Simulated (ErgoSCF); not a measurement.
**H2S (hydrogen sulfide): SVWN5/aug-cc-pVTZ**

Aim: the energy change on altering one bond length of H2S (hydrogen sulfide) at SVWN5/aug-cc-pVTZ, from 2 runs. 

The results are computed with ErgoSCF 3.8.

10 further runs of the same task are left out: 3 that didn't finish, 7 set aside as unsound or not needed.

**Experimental background.**

From NIST CCCBDB, for the gas: dipole moment 0.97 D.

The results are compared with them further down.

## 1. Starting point

H2S has 3 atoms, charge 0, and is taken as a singlet. As SMILES, `S`. Geometry: relaxed at PBE0-D4/def2-TZVP.

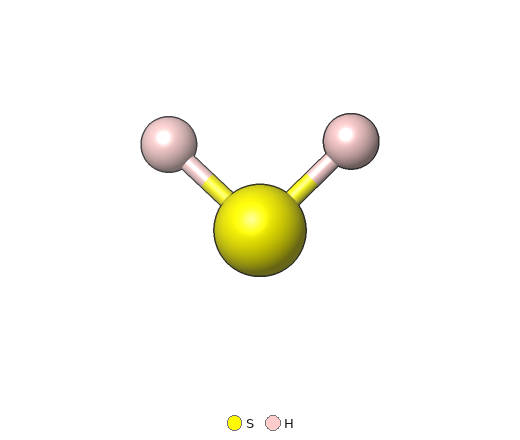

The structure, seen from a chosen angle (sulfur yellow, hydrogen pink).

## 2. The energy at SVWN5/aug-cc-pVTZ

input.ego

```
# single point, H2S
set_nthreads(1)
tmpdir = "."
basis = "aug-cc-pVTZ"
scf.use_diagonalization = 1
scf.max_number_of_iterations = 120
scf.output_mulliken_pop = 1
XC.radint = 1e-11
XC.sparse_mode = 0
XC.angint = 41
molecule_inline
S  0.93635929 -0.53025715 0.46090420
H  0.18500419 1.88537975 0.30689152
H  -1.12136348 -1.35512260 -0.76779572
EOF
run "SVWN5"
```

The basis set aug-cc-pVTZ is read from a file made from the Basis Set Exchange's data (not shown).

The run is started by

```console
ergo < input.ego
```

Log:

```text
INMA ERGO version 3.8
INMA  basis := aug-cc-pVTZ
INMA Basis really set to aug-cc-pVTZ
INMA  use_diagonalization := 1
INMA  max_number_of_iterations := 120
INMA  output_mulliken_pop := 1
INMA  radint := 1e-11
INMA  sparse_mode := 0
INMA  angint := 41
INMA S (charge=16.0) 0.936359 -0.530257 0.460904
INMA H (charge=1.0) 0.185004 1.885380 0.306892
INMA H (charge=1.0) -1.121363 -1.355123 -0.767796
INMA running SVWN5
INDF      This is a DFT calculation of type: SVWN5
INMA Running SVWN5
INSC SCF_general constructor, number of basis functions: 96
INSC Min internuclear distance:      2.53447 a.u.  =      1.34119 Angstrom
INSC Max internuclear distance:      3.65546 a.u.  =      1.93439 Angstrom
INSC Euclidean norm of overlap matrix =          7.67716817143  (acc 1.49e-08)
INSC Euclidean norm of invCholFactor after truncation =         79.25945259933
INSC Beginning of SCF cycle 1
INDF Grid for charge 16: 48 radial points, 20688 total, r=17.984212
INDF Grid for charge 1: 38 radial points, 8824 total, r=13.568937
INDF Generating Turbo grid Radint = 1e-11 AngInt: [ 6 41 ]
INDF Grid pruned from 38336 to 37927 grid points.
INDF Electrons:  17.9999217  -4e-06: xc energy -6.946915 (serial)
INSC nuclearEnergy, energy_2el, energy = 12.899080, 49.098934, -93.652331
INSC Energy   1 =        -93.65233067870
INSC maxabs FDS-SDF is     5.12
INDE E_HOMO =         -5.66884800852
INDE E_LUMO =         -3.48847698578
INSC Beginning of SCF cycle 2
INDF Electrons:  17.9999974  -1e-07: xc energy -29.937351 (serial)
INSC nuclearEnergy, energy_2el, energy = 12.899080, 223.466704, -380.828137
INSC Energy   2 =       -380.82813696225
INSC maxabs FDS-SDF is    0.954
INSC using DIIS to get combined Fock matrix, number of iters used for DIIS:  2
INDE E_HOMO =          0.02196544309
INDE E_LUMO =          0.02588926780
INSC Beginning of SCF cycle 3
INDF Electrons:  17.9923853 -0.0004: xc energy -22.827917 (serial)
INSC nuclearEnergy, energy_2el, energy = 12.899080, 130.933689, -392.292743
INSC Energy   3 =       -392.29274300300  ( diff    -11.464606040749004 )
INSC maxabs FDS-SDF is    0.998
INSC using DIIS to get combined Fock matrix, number of iters used for DIIS:  3
INDE E_HOMO =         -0.19522262681
INDE E_LUMO =         -0.06880692160
INSC Beginning of SCF cycle 4
INDF Electrons:  18.0000005   3e-08: xc energy -23.806618 (serial)
INSC nuclearEnergy, energy_2el, energy = 12.899080, 150.573597, -396.887129
INSC Energy   4 =       -396.88712928462  ( diff     -4.594386281623088 )
INSC maxabs FDS-SDF is    0.757
INSC using DIIS to get combined Fock matrix, number of iters used for DIIS:  4
INDE E_HOMO =         -0.05639725081
INDE E_LUMO =         -0.00606275489
INSC Beginning of SCF cycle 5
INDF Electrons:  18.0000017   9e-08: xc energy -23.928703 (serial)
INSC nuclearEnergy, energy_2el, energy = 12.899080, 151.766760, -397.169742
INSC Energy   5 =       -397.16974187240  ( diff     -0.282612587773656 )
INSC maxabs FDS-SDF is    0.469
INSC using DIIS to get combined Fock matrix, number of iters used for DIIS:  5
INDE E_HOMO =         -0.07538475703
INDE E_LUMO =         -0.01590080229
INSC Beginning of SCF cycle 6
INDF Electrons:  18.0000007   4e-08: xc energy -24.008818 (serial)
INSC nuclearEnergy, energy_2el, energy = 12.899080, 152.823825, -397.251136
INSC Energy   6 =       -397.25113611769  ( diff     -0.081394245288493 )
INSC maxabs FDS-SDF is    0.465
INSC using DIIS to get combined Fock matrix, number of iters used for DIIS:  6
INDE E_HOMO =         -0.11904355751
INDE E_LUMO =         -0.02045110943
INSC Beginning of SCF cycle 7
INDF Electrons:  18.0000006   3e-08: xc energy -24.216642 (serial)
INSC nuclearEnergy, energy_2el, energy = 12.899080, 155.978543, -397.617224
INSC Energy   7 =       -397.61722353265  ( diff     -0.366087414961271 )
INSC maxabs FDS-SDF is    0.357
INSC using DIIS to get combined Fock matrix, number of iters used for DIIS:  7
INDE E_HOMO =         -0.18623862238
INDE E_LUMO =         -0.02806900183
INSC Beginning of SCF cycle 8
INDF Electrons:  17.9999999  -7e-09: xc energy -24.786627 (serial)
INSC nuclearEnergy, energy_2el, energy = 12.899080, 163.234891, -397.986228
INSC Energy   8 =       -397.98622793529  ( diff     -0.369004402642247 )
INSC maxabs FDS-SDF is    0.101
INSC using DIIS to get combined Fock matrix, number of iters used for DIIS:  8
INDE E_HOMO =         -0.19969283199
INDE E_LUMO =         -0.02519096083
INSC Beginning of SCF cycle 9
INDF Electrons:  17.9999998  -9e-09: xc energy -24.838944 (serial)
INSC nuclearEnergy, energy_2el, energy = 12.899080, 164.049280, -398.006302
INSC Energy   9 =       -398.00630163472  ( diff     -0.020073699433340 )
INSC maxabs FDS-SDF is   0.0607
INSC using DIIS to get combined Fock matrix, number of iters used for DIIS:  9
INDE E_HOMO =         -0.22214968257
INDE E_LUMO =         -0.02828851721
INSC Beginning of SCF cycle 10
INDF Electrons:  17.9999998  -9e-09: xc energy -24.934591 (serial)
INSC nuclearEnergy, energy_2el, energy = 12.899080, 165.337189, -398.017318
INSC Energy  10 =       -398.01731798678  ( diff     -0.011016352059528 )
INSC maxabs FDS-SDF is   0.0131
INSC using DIIS to get combined Fock matrix, number of iters used for DIIS: 10
INDE E_HOMO =         -0.23498527438
INDE E_LUMO =         -0.03324065867
INSC Beginning of SCF cycle 11
INDF Electrons:  17.9999998  -1e-08: xc energy -24.955886 (serial)
INSC nuclearEnergy, energy_2el, energy = 12.899080, 165.627330, -398.017770
INSC Energy  11 =       -398.01776966722  ( diff     -0.000451680436754 )
INSC maxabs FDS-SDF is 0.000138
INSC using DIIS to get combined Fock matrix, number of iters used for DIIS: 10
INDE E_HOMO =         -0.23534245877
INDE E_LUMO =         -0.03327765207
INSC Beginning of SCF cycle 12
INDF Electrons:  17.9999998  -1e-08: xc energy -24.955812 (serial)
INSC nuclearEnergy, energy_2el, energy = 12.899080, 165.627456, -398.017770
INSC Energy  12 =       -398.01776987744  ( diff     -0.000000210218104 )
INSC maxabs FDS-SDF is 4.42e-05
INSC using DIIS to get combined Fock matrix, number of iters used for DIIS: 10
INDE E_HOMO =         -0.23532675200
INDE E_LUMO =         -0.03326460545
INSC Beginning of SCF cycle 13
INDF Electrons:  17.9999998  -1e-08: xc energy -24.955827 (serial)
INSC nuclearEnergy, energy_2el, energy = 12.899080, 165.627448, -398.017770
INSC Energy  13 =       -398.01776988137  ( diff     -0.000000003935895 )
INSC maxabs FDS-SDF is 4.12e-05
INSC using DIIS to get combined Fock matrix, number of iters used for DIIS: 10
INDE E_HOMO =         -0.23532666864
INDE E_LUMO =         -0.03326222053
INSC Beginning of SCF cycle 14
INDF Electrons:  17.9999998  -1e-08: xc energy -24.955836 (serial)
INSC nuclearEnergy, energy_2el, energy = 12.899080, 165.627536, -398.017770
INSC Energy  14 =       -398.01776988574  ( diff     -0.000000004365120 )
INSC maxabs FDS-SDF is    2e-06
INSC using DIIS to get combined Fock matrix, number of iters used for DIIS: 10
INDE E_HOMO =         -0.23532655677
INDE E_LUMO =         -0.03326075329
INSC Beginning of SCF cycle 15
INDF Electrons:  17.9999998  -1e-08: xc energy -24.955835 (serial)
INSC nuclearEnergy, energy_2el, energy = 12.899080, 165.627533, -398.017770
INSC Energy  15 =       -398.01776988576  ( diff     -0.000000000018645 )
INSC maxabs FDS-SDF is 4.78e-07
INSC using DIIS to get combined Fock matrix, number of iters used for DIIS: 10
INDE E_HOMO =         -0.23532648799
INDE E_LUMO =         -0.03326071554
INSC Beginning of SCF cycle 16
INDF Electrons:  17.9999998  -1e-08: xc energy -24.955835 (serial)
INSC nuclearEnergy, energy_2el, energy = 12.899080, 165.627533, -398.017770
INSC Energy  16 =       -398.01776988576  ( diff     -0.000000000000398 )
INSC maxabs FDS-SDF is 1.27e-07
RESC CONVERGED after  16 iterations.
RESC FINAL ENERGY:       -398.01776988576
TISC Main SCF loop took     66.00 usr cpu s       0.08 sys cpu s      66.09 wall s
INSC SCF: dipole_moment_x [atomic units] =      -0.32800007
INSC SCF: dipole_moment_y [atomic units] =       0.18575443
INSC SCF: dipole_moment_z [atomic units] =      -0.16145156
INSC Sum of Mulliken charges (electrons):      18.0000000
INSC Mulliken charge of atom 0 =      -0.2799659
INSC Mulliken charge of atom 1 =       0.1399996
INSC Mulliken charge of atom 2 =       0.1399663
INSC Sum of Mulliken atomic charges:       0.0000000
```

Wall time 68 s (1 thread of Arm Neoverse N1, shared host); peak memory 0.26 GiB.

(Part 1 of 2 ends here.)
